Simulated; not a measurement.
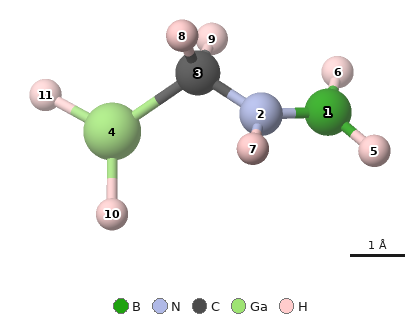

Fig. 1: The structure (ball-and-stick view, seen at a tilt; atoms are numbered from 1 in the order of the input). Sticks mark near contacts.

**CH$_{7}$BGaN: single-point calculation**

CH$_{7}$BGaN, SMILES BN[CH2][GaH2], computed with RKS PBE0-D4/def2-TZVPP.

The geometry comes from this level: PBE0-D4/def2-TZVP.

Input file:
```yaml
crystal:
  periodic: [false, false, false]
  atoms:
    - {symbol: B, position_ang: [-0.644069, 1.806896, 0.627681]}
    - {symbol: N, position_ang: [0.274544, 0.799084, 0.396384]}
    - {symbol: C, position_ang: [0.038662, -0.630510, 0.452879]}
    - {symbol: Ga, position_ang: [0.413413, -1.611108, -1.235598]}
    - {symbol: H, position_ang: [-0.291008, 2.945278, 0.514140]}
    - {symbol: H, position_ang: [-1.766333, 1.510415, 0.928669]}
    - {symbol: H, position_ang: [1.211634, 1.051458, 0.121282]}
    - {symbol: H, position_ang: [0.623319, -1.094975, 1.259277]}
    - {symbol: H, position_ang: [-1.008962, -0.795191, 0.720193]}
    - {symbol: H, position_ang: [1.209583, -0.881653, -2.379365]}
    - {symbol: H, position_ang: [-0.060792, -3.099684, -1.405531]}
basis:
  gaussian: {orbitals: def2-TZVPP}
hamiltonian: {xc: pbe0, dispersion: d4}
output: {orbitals: {seedname: orbitals}}
```

Hardware: 4 threads of Arm Neoverse V2, 23 GiB of memory available, shared host.

Launched with:
```bash
dft run in.yaml --threads 4 --pin off --events-out ev --progress --plain --max-ram 10444MiB
```

Log:
```
Functional definition: PBE0
  name "PBE0"
  cite "Adamo & Barone, J. Chem. Phys. 110, 6158 (1999) doi:10.1063/1.478522"
  cite "Perdew, Burke & Ernzerhof, Phys. Rev. Lett. 77, 3865 (1996) doi:10.1103/PhysRevLett.77.3865"
  parent pbe
  parameter a = 0.25
  parameter kappa = 0.804
  parameter beta = 0.06672455060314922
  exchange = (1 - a)*pbe_x(kappa = kappa, mu = beta*pi^2/3) + a*exact_x
  correlation = pbe_c(beta = beta)
1330 factors; their error is unknown
mean field evaluation 1: about -55677.3696 eV, gradient 6.3e1 eV
mean field evaluation 2: about -55665.8689 eV, gradient 9.4e1 eV
mean field evaluation 4: about -55685.3378 eV, gradient 5.4e0 eV
mean field evaluation 8: about -55685.3923 eV, gradient 4.5e-2 eV
mean field evaluation 16: about -55685.5783 eV, gradient 2.6e-5 eV
mean field -55685.57830436 eV, -2046.4072576448 hartree, gradient 2.6e-5 eV, S^2 0.000000; 0 other end points of the search recorded, 0 dependent functions left out
reference -55685.57834279 eV, -2046.4072590569 hartree; 28, 28 occupied and 211, 211 virtual orbitals, 1330 factors
Total energy: -55685.74870493 eV, -2046.4135197501 hartree
```

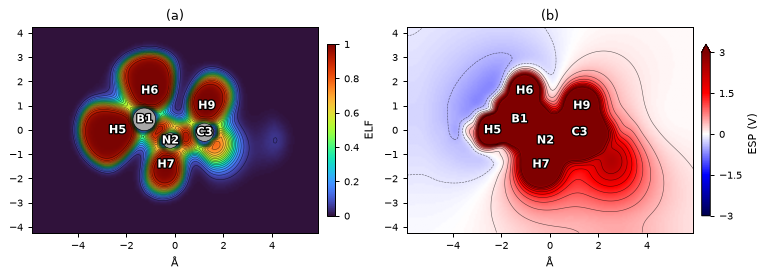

Fig. 2: (a) ELF; (b) electrostatic potential on the plane of atoms B1, N2 and H7. Grey discs, where drawn, cover atomic cores. N–H (1.01 Å): the ELF climbs to about 1 towards the hydrogen, as it does in any bond to H; a covalent bond by its length. C–H (1.09 Å): the ELF climbs to about 1 towards the hydrogen; a covalent bond by its length. B–H (1.20 Å): the ELF climbs to about 1 towards the hydrogen (a covalent bond by its length).

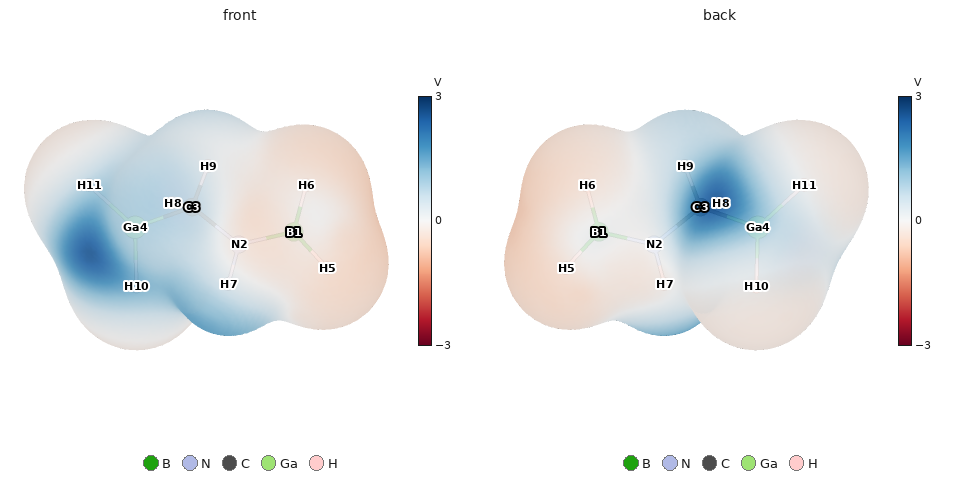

Fig. 3: The electrostatic potential painted on the density surface at 0.001 e/bohr³, seen at a tilt and from behind; the colour scale runs from red (negative) to blue (positive).

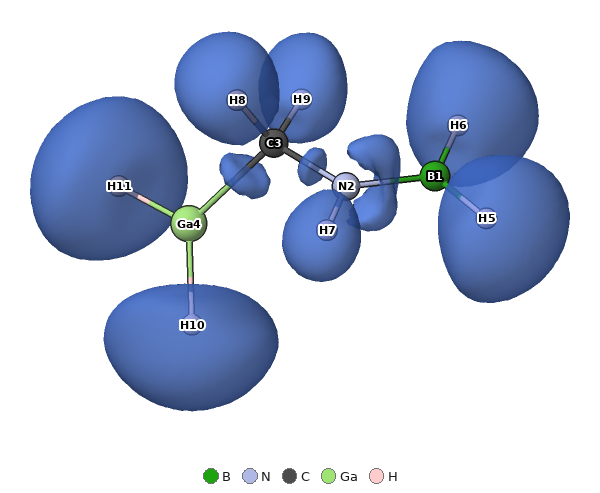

Fig. 4: Isosurface of the ELF at 0.85 (blue), seen at a tilt. Core shells and regions of very low density are left out. Values along some short contacts: B–N (1.38 Å): the ELF peaks at about 0.90 between the atoms, which marks a shared but strongly polarised pair.

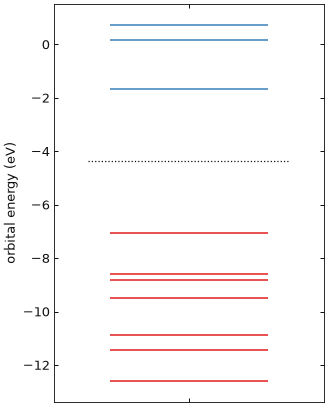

Fig. 5: Orbital energies near the frontier; the dotted line parts filled from empty levels, and levels within 0.02 eV of each other stand side by side. Highest filled −7.06 eV, lowest empty −1.68 eV, 5.38 eV apart.

Summary:

```csv
quantity,value
outcome,converged
total energy,−55685.7487 eV
mean-field energy,−55685.5783 eV
dispersion energy,−0.1704 eV
SCF solution under orbital rotations,stable
HOMO,−7.06 eV
LUMO,−1.68 eV
wall time,3.1 s (CPU time 11 s)
peak memory,0.57 GiB
```
